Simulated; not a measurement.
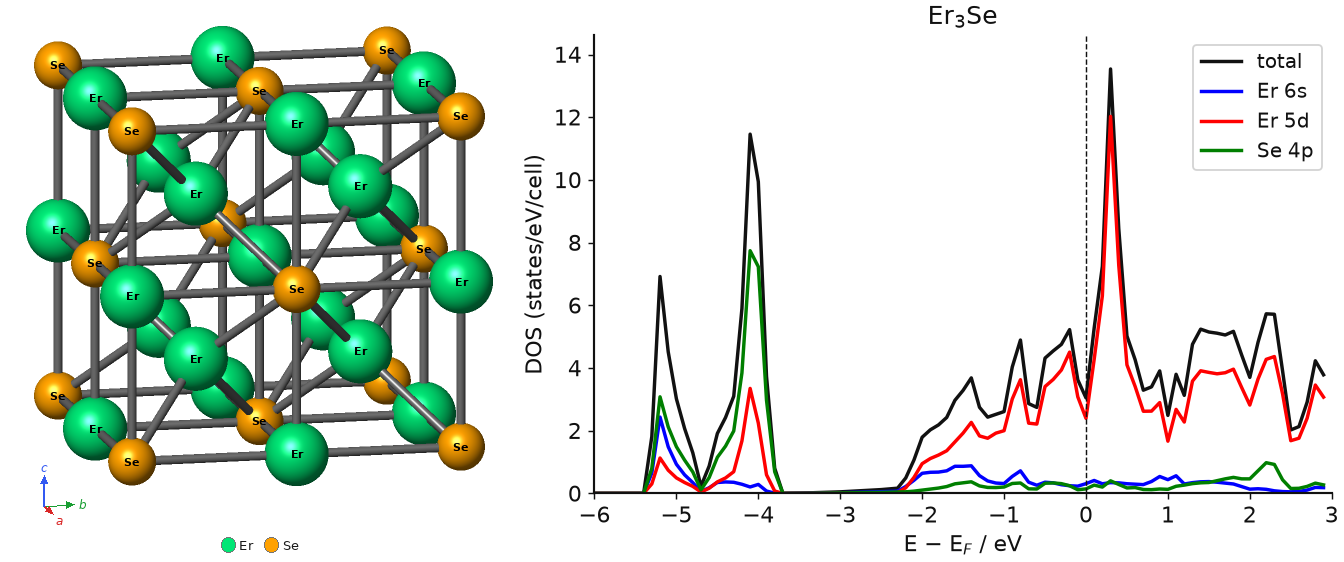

Density of states, beside the structure. Energies are counted from the Fermi level. The partial curves are projected on Löwdin-orthogonalised atomic shells.

System: Er$_{3}$Se, space group Fm-3m (No. 225), 4 atoms in the cell.

DFT PBE, scalar-relativistic, plane waves, PAW; 4f electrons in the core of a trivalent norm-conserving potential, no spin polarisation, 12×12×12 k mesh, Gaussian smearing of 0.1 eV.

> Metal or insulator, and how many states lie at the Fermi level?

It is a metal. The density of states at the Fermi level isn't well fixed here: it changes fast, and within 0.3 eV it runs from 3 to 14 per eV and cell.

The open f shell carries no moment in this run, so this isn't likely the ground state. The structure is an invented one, so it need not be a known or stable phase. Spin-orbit coupling is left out, which matters for Er.

Run time: the PBE single point behind this (4 atoms in its input) needed 95 s (wall time) on one thread of Arm Neoverse V1, with a peak memory of 0.92 GiB. The host was shared with other jobs. The program was a development build.
